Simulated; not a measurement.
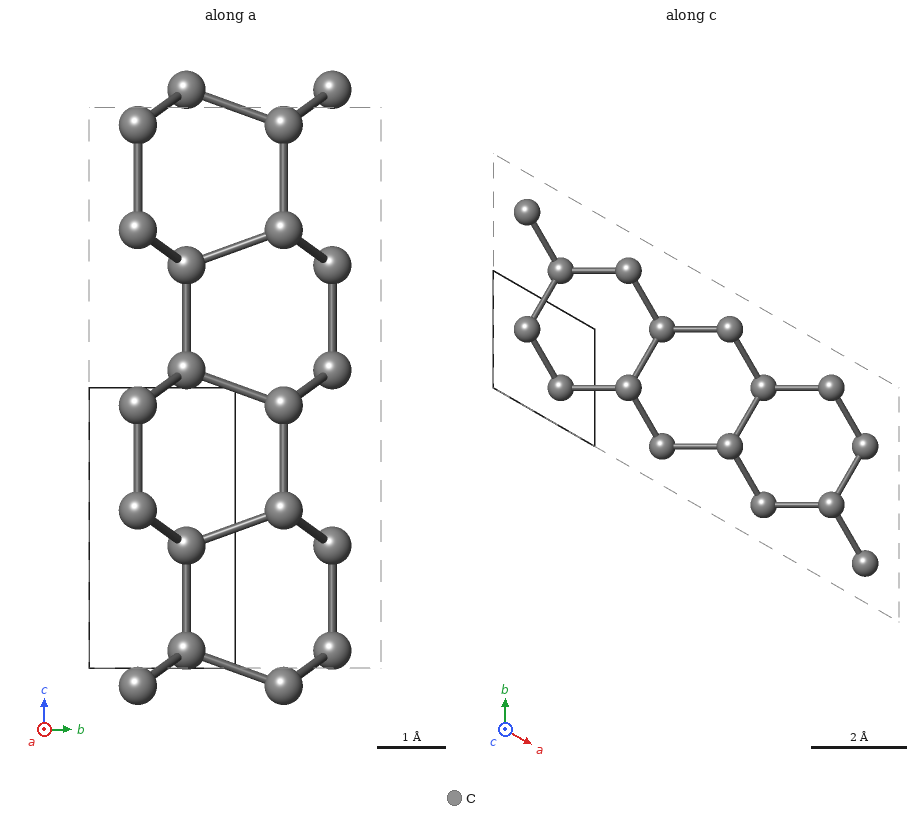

Structure drawing (ball-and-stick), viewed along the a axis and along the c axis. A block of 4×2×2 cells is shown, with one conventional unit cell in solid outline.

C, space group P6_3/mmc (No. 194), a = 2.48 Å, b = 2.48 Å, c = 4.13 Å, α = 90.00°, β = 90.00°, γ = 120.00°.

Calculation details: DFT PBE, scalar-relativistic, plane waves, PAW; wavefunction cutoff 420 eV, Brillouin-zone sampling on a 12×12×6 mesh, no spin polarisation.

Does it come out as a metal, or with a gap?

An insulator at this level, with a gap of 3.20 eV on the k-mesh (the true edges may lie between mesh points, so the gap can be somewhat smaller).

The structure was taken from an entry, possibly a prediction, of the Crystallography Open Database. It was relaxed with DFT PBE, scalar-relativistic, plane waves, PAW under a constraint or pressure on the cell, so some stress remains.

At this level of theory the cell isn't at rest (compressed, at 18 GPa), so its distances can differ from those at equilibrium, the more so the softer the solid.

Timing: the PBE cell relaxation behind this (4 atoms in its input) took 3.5 s of wall time on one thread of AMD EPYC 9R45 (Zen 5), with a peak memory of 0.36 GiB. The host was shared, so the time is rough. The program was a development build.
